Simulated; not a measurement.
# How much light PbI₂ reflects

PbI₂ in the trigonal space group P3̄m1; a = 4.555 Å and c = 6.977 Å. The run used LDA, from independent transitions between the bands, on a mesh of 9 × 9 × 5 k-points with the bands interpolated in between, with Gaussian lines of 0.17 eV full width. The curve follows from the dielectric function for the field across the optic axis.

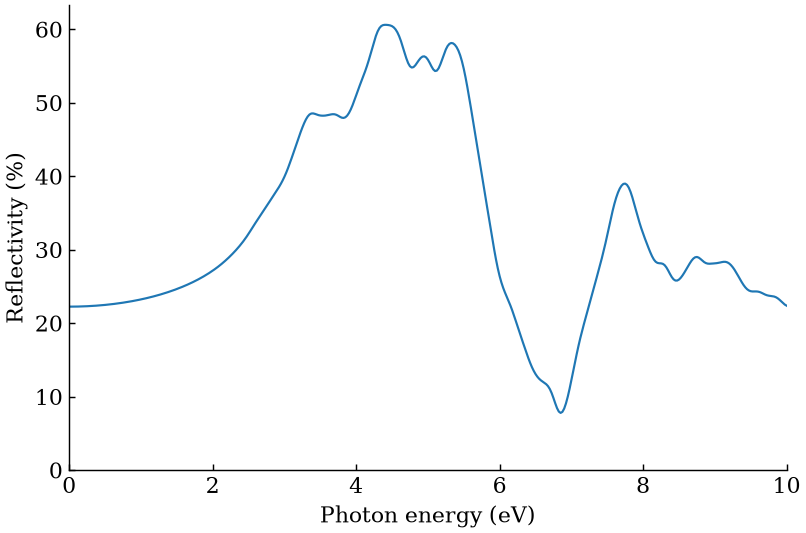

At normal incidence a surface in air reflects 23.2 % of light of 1.0 eV.

The attraction between electron and hole is left out; it would move strength to lower energies. Local fields are left out too. Two errors of the gap work against each other: LDA as a rule makes it too small, and leaving out spin–orbit coupling, which is sizeable for Pb and I, as a rule makes it too large.

Values given without a source come from calculations.

Measured cost: 15 s on 4 threads of AMD EPYC 9R45 (Zen 5), shared host (SCF, optical response and bands, LDA, PbI2, 3 atoms, k-mesh 6×6×4, cutoff 420 eV, dense mesh 9×9×5).
